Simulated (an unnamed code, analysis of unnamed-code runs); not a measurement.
# Charge state −1 of Si_Al in AlN (P6_3mc)

How does the lattice of AlN (P6_3mc) respond to Si_Al at charge −1, and which states lie at the filling edge? The model is a cell of 72 host atoms with 1 Al taken out and 1 Si put in.

Method: plane-wave PAW DFT, PBE; relaxation and single points of a defect supercell at fixed charge in a uniform background, in the unnamed code.

### 1. The starting structure

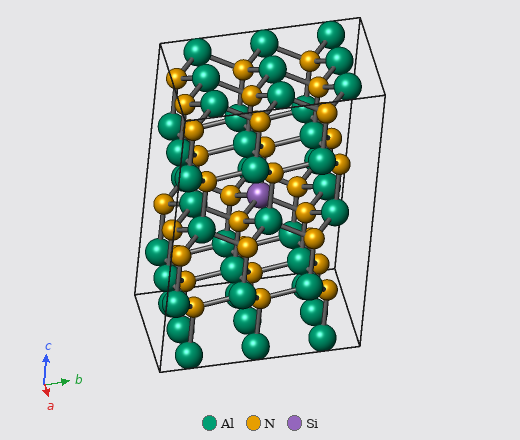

The cell as given, slightly off an axis (aluminium teal, nitrogen orange, silicon purple). Some periodic images of atoms are drawn too.

The cell holds 72 atoms: 35 Al, 36 N and 1 Si. Cell: a = 9.389 Å, b = 9.389 Å, c = 10.035 Å, α = 90.0°, β = 90.0°, γ = 120.0°. It derives from AlN (space group P6_3mc). Nearest the centre at fractional (0.444, 0.556, 0.500): Si34 at 0.00 Å, N11 at 1.90 Å, N43 at 1.90 Å, N35 at 1.90 Å, N40 at 1.91 Å, Al9 at 3.09 Å, Al13 at 3.09 Å, Al41 at 3.09 Å. The cell carries charge −1.

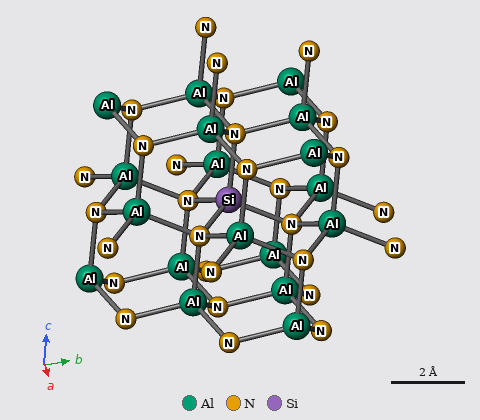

The atoms within 5 Å of the centre.

As a file:

```xyz
72
Lattice="9.3893 0.0000 0.0000 -4.6946 8.1313 0.0000 0.0000 0.0000 10.0348" Properties=species:S:1:pos:R:3 pbc="T T T"
Al    1.5649    0.9035    2.5049
Al    0.0000    1.8070    5.0136
N     1.5649    0.9035    4.4192
N     0.0000    1.8070    1.9104
Al    1.5649    0.9035    7.5223
Al    0.0000    1.8070   10.0310
N     1.5649    0.9035    9.4366
N     0.0000    1.8070    6.9279
Al    0.0000    3.6139    2.5049
Al   -1.5649    4.5174    5.0136
N     0.0000    3.6139    4.4192
N    -1.5649    4.5174    1.9104
Al    0.0000    3.6139    7.5223
Al   -1.5649    4.5174   10.0310
N     0.0000    3.6139    9.4366
N    -1.5649    4.5174    6.9279
Al   -1.5649    6.3244    2.5049
Al   -3.1298    7.2279    5.0136
N    -1.5649    6.3244    4.4192
N    -3.1298    7.2279    1.9104
Al   -1.5649    6.3244    7.5223
Al   -3.1298    7.2279   10.0310
N    -1.5649    6.3244    9.4366
N    -3.1298    7.2279    6.9279
Al    4.6946    0.9035    2.5049
Al    3.1298    1.8070    5.0136
N     4.6946    0.9035    4.4192
N     3.1298    1.8070    1.9104
Al    4.6946    0.9035    7.5223
Al    3.1298    1.8070   10.0310
N     4.6946    0.9035    9.4366
N     3.1298    1.8070    6.9279
Al    3.1298    3.6139    2.5049
Si    1.5649    4.5174    5.0136
N     3.1298    3.6139    4.4192
N     1.5649    4.5174    1.9104
Al    3.1298    3.6139    7.5223
Al    1.5649    4.5174   10.0310
N     3.1298    3.6139    9.4366
N     1.5649    4.5174    6.9279
Al    1.5649    6.3244    2.5049
Al    0.0000    7.2279    5.0136
N     1.5649    6.3244    4.4192
N     0.0000    7.2279    1.9104
Al    1.5649    6.3244    7.5223
Al    0.0000    7.2279   10.0310
N     1.5649    6.3244    9.4366
N     0.0000    7.2279    6.9279
Al    7.8244    0.9035    2.5049
Al    6.2595    1.8070    5.0136
N     7.8244    0.9035    4.4192
N     6.2595    1.8070    1.9104
Al    7.8244    0.9035    7.5223
Al    6.2595    1.8070   10.0310
N     7.8244    0.9035    9.4366
N     6.2595    1.8070    6.9279
Al    6.2595    3.6139    2.5049
Al    4.6946    4.5174    5.0136
N     6.2595    3.6139    4.4192
N     4.6946    4.5174    1.9104
Al    6.2595    3.6139    7.5223
Al    4.6946    4.5174   10.0310
N     6.2595    3.6139    9.4366
N     4.6946    4.5174    6.9279
Al    4.6946    6.3244    2.5049
Al    3.1298    7.2279    5.0136
N     4.6946    6.3244    4.4192
N     3.1298    7.2279    1.9104
Al    4.6946    6.3244    7.5223
Al    3.1298    7.2279   10.0310
N     4.6946    6.3244    9.4366
N     3.1298    7.2279    6.9279
```

Known beforehand: the electronic dielectric constant, (4.49, 4.49, 4.72), and the static one, (8.15, 8.15, 9.65), computed on the host (DFPT, PBEsol, on the r2SCAN cell), and a cell off the functional's own equilibrium shifts the ionic part.

The cell's shortest repeat is 9.4 Å.

### 2. Relaxing the atoms, PBE

Each atom starts 0.05 Å or so off its site in a random direction: a symmetric start keeps its symmetry, and would miss off-centre moves and Jahn–Teller distortions. Forces are taken at the zone centre alone. The cell holds 1 electron more than the neutral one, with a uniform background that keeps it neutral on the whole.

Contents of qm1.relax_smeared/input.yaml:

```yaml
crystal:
  lattice:
    - [9.38927087, 9.0e-08, 0.0]
    - [-4.69463551, 8.13134706, 0.0]
    - [0.0, 0.0, 10.03480661]
  atoms:
    - { symbol: Al, position: [0.22222222, 0.11111111, 0.24961769] }
    - { symbol: Al, position: [0.11111111, 0.22222222, 0.49961769] }
    - { symbol: "N", position: [0.22222222, 0.11111111, 0.44038231] }
    - { symbol: "N", position: [0.11111111, 0.22222222, 0.19038231] }
    - { symbol: Al, position: [0.22222222, 0.11111111, 0.74961769] }
    - { symbol: Al, position: [0.11111111, 0.22222222, 0.99961769] }
    - { symbol: "N", position: [0.22222222, 0.11111111, 0.94038231] }
    - { symbol: "N", position: [0.11111111, 0.22222222, 0.69038231] }
    - { symbol: Al, position: [0.22222222, 0.44444444, 0.24961769] }
    - { symbol: Al, position: [0.11111111, 0.55555556, 0.49961769] }
    - { symbol: "N", position: [0.22222222, 0.44444444, 0.44038231] }
    - { symbol: "N", position: [0.11111111, 0.55555556, 0.19038231] }
    - { symbol: Al, position: [0.22222222, 0.44444444, 0.74961769] }
    - { symbol: Al, position: [0.11111111, 0.55555556, 0.99961769] }
    - { symbol: "N", position: [0.22222222, 0.44444444, 0.94038231] }
    - { symbol: "N", position: [0.11111111, 0.55555556, 0.69038231] }
    - { symbol: Al, position: [0.22222222, 0.77777778, 0.24961769] }
    - { symbol: Al, position: [0.11111111, 0.88888889, 0.49961769] }
    - { symbol: "N", position: [0.22222222, 0.77777778, 0.44038231] }
    - { symbol: "N", position: [0.11111111, 0.88888889, 0.19038231] }
    - { symbol: Al, position: [0.22222222, 0.77777778, 0.74961769] }
    - { symbol: Al, position: [0.11111111, 0.88888889, 0.99961769] }
    - { symbol: "N", position: [0.22222222, 0.77777778, 0.94038231] }
    - { symbol: "N", position: [0.11111111, 0.88888889, 0.69038231] }
    - { symbol: Al, position: [0.55555556, 0.11111111, 0.24961769] }
    - { symbol: Al, position: [0.44444444, 0.22222222, 0.49961769] }
    - { symbol: "N", position: [0.55555556, 0.11111111, 0.44038231] }
    - { symbol: "N", position: [0.44444444, 0.22222222, 0.19038231] }
    - { symbol: Al, position: [0.55555556, 0.11111111, 0.74961769] }
    - { symbol: Al, position: [0.44444444, 0.22222222, 0.99961769] }
    - { symbol: "N", position: [0.55555556, 0.11111111, 0.94038231] }
    - { symbol: "N", position: [0.44444444, 0.22222222, 0.69038231] }
    - { symbol: Al, position: [0.55555556, 0.44444444, 0.24961769] }
    - { symbol: Si, position: [0.44444444, 0.55555556, 0.49961769] }
    - { symbol: "N", position: [0.55555556, 0.44444444, 0.44038231] }
    - { symbol: "N", position: [0.44444444, 0.55555556, 0.19038231] }
    - { symbol: Al, position: [0.55555556, 0.44444444, 0.74961769] }
    - { symbol: Al, position: [0.44444444, 0.55555556, 0.99961769] }
    - { symbol: "N", position: [0.55555556, 0.44444444, 0.94038231] }
    - { symbol: "N", position: [0.44444444, 0.55555556, 0.69038231] }
    - { symbol: Al, position: [0.55555556, 0.77777778, 0.24961769] }
    - { symbol: Al, position: [0.44444444, 0.88888889, 0.49961769] }
    - { symbol: "N", position: [0.55555556, 0.77777778, 0.44038231] }
    - { symbol: "N", position: [0.44444444, 0.88888889, 0.19038231] }
    - { symbol: Al, position: [0.55555556, 0.77777778, 0.74961769] }
    - { symbol: Al, position: [0.44444444, 0.88888889, 0.99961769] }
    - { symbol: "N", position: [0.55555556, 0.77777778, 0.94038231] }
    - { symbol: "N", position: [0.44444444, 0.88888889, 0.69038231] }
    - { symbol: Al, position: [0.88888889, 0.11111111, 0.24961769] }
    - { symbol: Al, position: [0.77777778, 0.22222222, 0.49961769] }
    - { symbol: "N", position: [0.88888889, 0.11111111, 0.44038231] }
    - { symbol: "N", position: [0.77777778, 0.22222222, 0.19038231] }
    - { symbol: Al, position: [0.88888889, 0.11111111, 0.74961769] }
    - { symbol: Al, position: [0.77777778, 0.22222222, 0.99961769] }
    - { symbol: "N", position: [0.88888889, 0.11111111, 0.94038231] }
    - { symbol: "N", position: [0.77777778, 0.22222222, 0.69038231] }
    - { symbol: Al, position: [0.88888889, 0.44444444, 0.24961769] }
    - { symbol: Al, position: [0.77777778, 0.55555556, 0.49961769] }
    - { symbol: "N", position: [0.88888889, 0.44444444, 0.44038231] }
    - { symbol: "N", position: [0.77777778, 0.55555556, 0.19038231] }
    - { symbol: Al, position: [0.88888889, 0.44444444, 0.74961769] }
    - { symbol: Al, position: [0.77777778, 0.55555556, 0.99961769] }
    - { symbol: "N", position: [0.88888889, 0.44444444, 0.94038231] }
    - { symbol: "N", position: [0.77777778, 0.55555556, 0.69038231] }
    - { symbol: Al, position: [0.88888889, 0.77777778, 0.24961769] }
    - { symbol: Al, position: [0.77777778, 0.88888889, 0.49961769] }
    - { symbol: "N", position: [0.88888889, 0.77777778, 0.44038231] }
    - { symbol: "N", position: [0.77777778, 0.88888889, 0.19038231] }
    - { symbol: Al, position: [0.88888889, 0.77777778, 0.74961769] }
    - { symbol: Al, position: [0.77777778, 0.88888889, 0.99961769] }
    - { symbol: "N", position: [0.88888889, 0.77777778, 0.94038231] }
    - { symbol: "N", position: [0.77777778, 0.88888889, 0.69038231] }
  host:
    repeats: [3, 3, 2]
    atoms:
      - { symbol: Al, position: [0.66666667, 0.33333333, 0.49923537] }
      - { symbol: Al, position: [0.33333333, 0.66666667, 0.99923537] }
      - { symbol: "N", position: [0.66666667, 0.33333333, 0.88076463] }
      - { symbol: "N", position: [0.33333333, 0.66666667, 0.38076463] }
total_charge: -1
basis:
  ecutwfc: 420
  xc_grid: 2
hamiltonian:
  xc: pbe
  pseudopotentials: { kind: paw, paw: { folder: soft_1 } }
kpoints:
  mp_grid: { grid: [1, 1, 1] }
scf:
  occupations: { method: fermi_dirac, width: 0.01 }
  max_iter: 80
output:
  forces: true
  charged_corrections:
    epsilon: [4.49, 4.49, 4.72]
    static_epsilon: [8.15, 8.15, 9.65]
    defect_position: [0.444444, 0.555556, 0.499618]
relax:
  f_tol: 0.01
  max_steps: 80
  random_displacement: { amplitude: 0.05, seed: 8629 }
checkpoint:
  write: "../qm1.relax_smeared.run"
  compress: false
  write_wavefunctions: true
  write_every: 100000
```

Launch:

```sh
> dft run input.yaml --threads 4 --pin off --max-ram 7536MiB --backend cpu --events-out ev --progress --plain --runs-dir out
```

Numbers of over 12 decimals in the logs are rounded to 6 here.

What it wrote:

```text
[... repeated set-up lines and file paths are left out, and long positions are rounded to six places ...]
Engine: dft, aarch64-unknown-linux-gnu
Pseudopotentials: kind: paw
Pseudopotential: Al, paw, valence charge 3, recommended cutoff 420 eV (normal), soft_1/Al.paw
Pseudopotential: N, paw, valence charge 5, recommended cutoff 420 eV (normal), soft_1/N.paw
Pseudopotential: Si, paw, valence charge 4, recommended cutoff 420 eV (normal), soft_1/Si.paw
Functional definition: PBE
  parameter kappa = 0.804
  parameter beta = 0.066725
  exchange = pbe_x(kappa = kappa, mu = beta*pi^2/3)
  correlation = pbe_c(beta = beta)
Crystal: 72 atoms, lattice volume = 766.132 Å³
Basis set: ecut = 420 eV, 14913 PW (Γ), exchange–correlation on 128×128×144 points (8 copies of the dense FFT grid, shifted against one another)
Bands: 217, of which v1, the nominal top of the filled ones, is band 145 counted from 1 (144 counted from 0)
Symmetry: 1 space group operations
k-points: 1
Non-local potential: Al, projectors of the file, l = 0: 2, l = 1: 2, l = 2: 1
Non-local potential: N, projectors of the file, l = 0: 2, l = 1: 2, l = 2: 1
Non-local potential: Si, projectors of the file, l = 0: 2, l = 1: 2, l = 2: 1
PAW form: soft (Blöchl's): semilocal exchange-correlation on the pseudo side does not see the compensation charge
PAW one-centre angular grid: Al, 110 points (default); XC on 64 Gauss nodes
PAW one-centre angular grid: N, 110 points (default); XC on 64 Gauss nodes
PAW one-centre angular grid: Si, 110 points (default); XC on 64 Gauss nodes
Initial density: superposition of atomic densities (chi_scale 0.1, normalization cell, long waves kept (reshape's long-wave potential 0.03 eV rms))
Initial wavefunctions: pseudopotential atomic-orbital guess
Functional: x = pbe(κ = 0.804, μ = 0.219515), c = pbe(β = 0.066725)
SCF iter   1: F=—  HF=-33402.873565 eV  |F-HF|=—  |Δ(HF+E_count)|=         —  Δρ=1.34e-1  dr2=1.70e2  ethr=3.10e-3  ⟨swp⟩=6.0  Hψ=960  notcnv=0  defer=6
preconditioner: auto → Resta (q_TF=auto, 2.320 Å⁻¹)  ε∞=3.7  [insulator: Δε(μ)=1.875 eV  Ē_g=13.988 eV  σ=0.010 eV  W_gap=1.00  n_scr=162 (ndim 8)  ℏωp=22.8 eV  f_vac=0.000  D(μ)=0.00/eV (n_scr^D=0)  ε∞_Penn≈3.7]
SCF iter   2: F=—  HF=-33354.405748 eV  |F-HF|=—  |Δ(HF+E_count)|=    4.85e1  Δρ=4.51e-2  dr2=9.00e0  ethr=3.10e-3  ⟨swp⟩=3.0  Hψ=465  notcnv=0  defer=66
SCF iter   3: F=—  HF=-33352.913321 eV  |F-HF|=—  |Δ(HF+E_count)|=    1.49e0  Δρ=2.38e-2  dr2=2.53e0  ethr=3.10e-3  ⟨swp⟩=2.0  Hψ=251  notcnv=0  defer=66
SCF iter   4: F=—  HF=-33352.692045 eV  |F-HF|=—  |Δ(HF+E_count)|=   2.21e-1  Δρ=1.74e-3  dr2=1.75e-2  ethr=8.74e-4  ⟨swp⟩=2.0  Hψ=157  notcnv=0  defer=66
SCF iter   5: F=—  HF=-33352.706944 eV  |F-HF|=—  |Δ(HF+E_count)|=   1.49e-2  Δρ=4.89e-4  dr2=1.62e-3  ethr=6.03e-6  ⟨swp⟩=3.0  Hψ=303  notcnv=0  defer=66
SCF iter   6: F=—  HF=-33352.708573 eV  |F-HF|=—  |Δ(HF+E_count)|=   1.63e-3  Δρ=1.03e-4  dr2=7.88e-5  ethr=5.57e-7  ⟨swp⟩=2.0  Hψ=366  notcnv=0  defer=66
SCF iter   7: F=—  HF=-33352.708608 eV  |F-HF|=—  |Δ(HF+E_count)|=   3.52e-5  Δρ=2.11e-5  dr2=3.11e-6  ethr=2.72e-8  ⟨swp⟩=2.0  Hψ=296  notcnv=0  defer=66
SCF iter   8: F=-33352.708609 eV  HF=-33352.708609 eV  |F-HF|=9.24e-8  |Δ(HF+E_count)|=   5.60e-7  Δρ=5.77e-6  dr2=2.21e-7  ethr=8.62e-10  ⟨swp⟩=3.0  Hψ=511  notcnv=0
SCF 1 converged in 8 iterations: F = -33352.708609 eV  dr2 = 2.21e-7
  greatest PAW one-centre occupation: 0.802 electrons in one spin orbital (limit 2), on the N atom at site 39 (counted from 0), in its partial waves of l = 0
relax step   1: F+E_penalty+E_count = -33352.70860883 eV  Δ(F+E_penalty+E_count) = +0.000e0 eV  max|allowed force component| = 1.951e0 eV/Å  Δτ_max = 0.0000 Å  (8 SCF iters, dr2 threshold 2.50e-6 eV, accepted)
[... the SCF cycles and remarks between the steps are left out from here to the last step ...]
relax step   2: F+E_penalty+E_count = -33354.12954549 eV  Δ(F+E_penalty+E_count) = -1.421e0 eV  max|allowed force component| = 1.350e0 eV/Å  Δτ_max = 0.0536 Å  (5 SCF iters, dr2 threshold 1.00e-4 eV, accepted)
relax step   3: F+E_penalty+E_count = -33354.86792647 eV  Δ(F+E_penalty+E_count) = -7.384e-1 eV  max|allowed force component| = 4.859e-1 eV/Å  Δτ_max = 0.1028 Å  (5 SCF iters, dr2 threshold 1.00e-4 eV, accepted)
relax step   4: F+E_penalty+E_count = -33354.89257789 eV  Δ(F+E_penalty+E_count) = -2.465e-2 eV  max|allowed force component| = 4.869e-2 eV/Å  Δτ_max = 0.0246 Å  (4 SCF iters, dr2 threshold 3.06e-5 eV, accepted)
relax step   5: F+E_penalty+E_count = -33354.89279665 eV  Δ(F+E_penalty+E_count) = -2.188e-4 eV  max|allowed force component| = 4.964e-3 eV/Å  Δτ_max = 0.0015 Å  (5 SCF iters, dr2 threshold 1.48e-7 eV, accepted)
iter 1 solved again at ethr=6.47e-11 eV; its pass at ethr=3.10e-3 eV (dr2=1.88e-7 eV) is discarded
SCF iter   1: F=—  HF=-33354.892902 eV  |F-HF|=—  |Δ(HF+E_count)|=         —  Δρ=7.43e-6  dr2=2.33e-7  ethr=6.47e-11  ⟨swp⟩=2.0  Hψ=712  notcnv=0  defer=66
SCF iter   2: F=—  HF=-33354.892797 eV  |F-HF|=—  |Δ(HF+E_count)|=   1.05e-4  Δρ=3.53e-6  dr2=5.63e-8  ethr=3.45e-11  ⟨swp⟩=2.0  Hψ=770  notcnv=0
SCF iter   3: F=-33354.892797 eV  HF=-33354.892797 eV  |F-HF|=1.68e-9  |Δ(HF+E_count)|=  8.73e-10  Δρ=2.26e-6  dr2=2.11e-8  ethr=1.94e-11  ⟨swp⟩=2.0  Hψ=490  notcnv=0
SCF 6 converged in 3 iterations: F = -33354.892797 eV  dr2 = 2.11e-8
relax step   6: F+E_penalty+E_count = -33354.89279666 eV  Δ(F+E_penalty+E_count) = -1.055e-8 eV  max|allowed force component| = 5.002e-3 eV/Å  Δτ_max = 0.0000 Å  (3 SCF iters, accepted)
NSCF: frozen V_eff on 1 k-points
the band table was solved once a step of the walk had ended and its energy, with any forces and stress, was formed, with the checks that follow a solve (1102 applications of the Hamiltonian). They found nothing against the state; [...]
SCF converged after 3 iterations
Free energy (F): -33354.892797 eV
Harris-Foulkes:  -33354.892797 eV  (|F-HF|=1.68e-9)
Internal energy: -33354.892797 eV  (E = F + TS)
E sigma→0 (E₀):  -33354.892797 eV
Fermi energy:    11.425167 eV
--- Per-component energies (eV) ---
  E_band       = 529.404823
  E_kinetic    = 5661.464289
  E_local      = -7688.184771  (includes V_loc(G=0)·N_el)
  E_nonlocal   = 1615.597521
  E_hartree    = 2840.788492
  E_xc         = -3590.601980
  E_vxc        = -3878.284902  (∫ρ·V_xc dr)
  E_paw        = -21561.855422  (= ΣΔE_a)
  E_vpaw       = -862.791108  (= ΣTr[D̂ρ^β])
  E_aug_tail   = 0.031005  (compensation charges beyond the density's cutoff)
  E_ewald      = -10632.131932
  E_smearing   = -0.000000  (= −TS)
  E_closure    = 0.000000  (closes the sum)
  E_deformation_potential = -16.856822  (in the stress; not in F)
  Σ components = -33354.892797   (vs F -33354.892797, Δ=0.00e0)
--- Forces (eV/Å), atoms counted from 1 ---
  atom   1  Al     0.00001913     0.00045465    -0.00053900
  atom   2  Al     0.00030029     0.00055182     0.00066358
  [... 6 atoms left out ...]
  atom   9  Al     0.00008018     0.00000279    -0.00197521
  [... 1 atom left out ...]
  atom  11  N     -0.00224126    -0.00126384     0.00211242
  [... 1 atom left out ...]
  atom  13  Al    -0.00023759    -0.00020824     0.00181867
  [... 19 atoms left out ...]
  atom  33  Al    -0.00007445    -0.00007028    -0.00205431
  atom  34  Si     0.00007617    -0.00002478    -0.00499510
  atom  35  N      0.00208931    -0.00111688     0.00191963
  [... 4 atoms left out ...]
  atom  40  N     -0.00013772    -0.00010604     0.00216562
  atom  41  Al    -0.00004063    -0.00004541    -0.00193667
  [... 1 atom left out ...]
  atom  43  N      0.00005416     0.00235141     0.00192031
  [... 1 atom left out ...]
  atom  45  Al     0.00005033     0.00035781     0.00173328
  [... 27 atoms left out ...]
  max |Σ_I F_I| component: 4.81e-4 eV/Å
--- Charged-cell corrections in eV (Makov–Payne, q = -1.000 e, ε = [8.150, 8.150, 9.650]) ---
  F (periodic)     = -33354.892797  (uncorrected; the corrections below are reported, never added to it)
  E_corr1          = +0.260789  (monopole, q²α_M/2ε̄L, of the cell on which ε is isotropic)
  F Makov-Payne    = -33354.632007  (F + E_corr1; no measured alignment; for a localised charge, not one spread in a band: unchecked)
  no potential alignment in this run, which stands beside a crystal: run the host's input off dft write-host-input, and read the two finished runs by dft place-levels (neither reads a slab, a wire or a sheet, whose cell leaves a vacuum)
--- Band table (eV) ---
  k-point 0: bands = ["-8.3792", "-7.6164", "-7.2191", "-7.0558", [... 209 left out ...] "17.1628", "17.4230", "17.4820", "17.4820"]
--- Relaxed structure (6 steps of the walk, 6 accepted, 0 SCFs on fresh bases) ---
  F+E_penalty+E_count = -33354.89279666 eV   max|allowed force component| = 5.002e-3 eV/Å
  atoms:
    - { symbol: Al, position: [0.221958, 0.110600, 0.249755] }
    - { symbol: Al, position: [0.111079, 0.220715, 0.500478] }
    [... 6 atoms left out ...]
    - { symbol: Al, position: [0.223354, 0.444726, 0.248262] }
    [... 1 atom left out ...]
    - { symbol: N, position: [0.235337, 0.450717, 0.444274] }
    [... 1 atom left out ...]
    - { symbol: Al, position: [0.220168, 0.443133, 0.749074] }
    [... 19 atoms left out ...]
    - { symbol: Al, position: [0.554689, 0.444726, 0.248264] }
    - { symbol: Si, position: [0.444245, 0.555172, 0.500591] }
    - { symbol: N, position: [0.548698, 0.450716, 0.444276] }
    [... 4 atoms left out ...]
    - { symbol: N, position: [0.444246, 0.555172, 0.679772] }
    - { symbol: Al, position: [0.554689, 0.776060, 0.248263] }
    [... 1 atom left out ...]
    - { symbol: N, position: [0.548699, 0.764080, 0.444275] }
    [... 1 atom left out ...]
    - { symbol: Al, position: [0.556283, 0.779248, 0.749075] }
    [... 27 atoms left out ...]
```

Run time: 17 s. Hardware: 4 threads of Arm Neoverse V2, shared host; peak memory 0.85 GiB; 61 s of CPU time.

(Part 1 of 2 ends here.)

[Logs are printed without paths, hosts, clocks, repeated set-up lines and the standing remarks that a program may print on its own settings, such as how far it seeks lower states.]

[Hosts, paths, dates, database ids (printed as entryN), source tags and the programs' standing remarks are cut or masked in the printed files.]

[A defect's name tells the site on which it was built; relaxed atoms can leave that site.]

[For some hosts the program warned that the k-mesh of the response run may be too coarse for force constants and the static dielectric constant; such warnings are not shown here.]
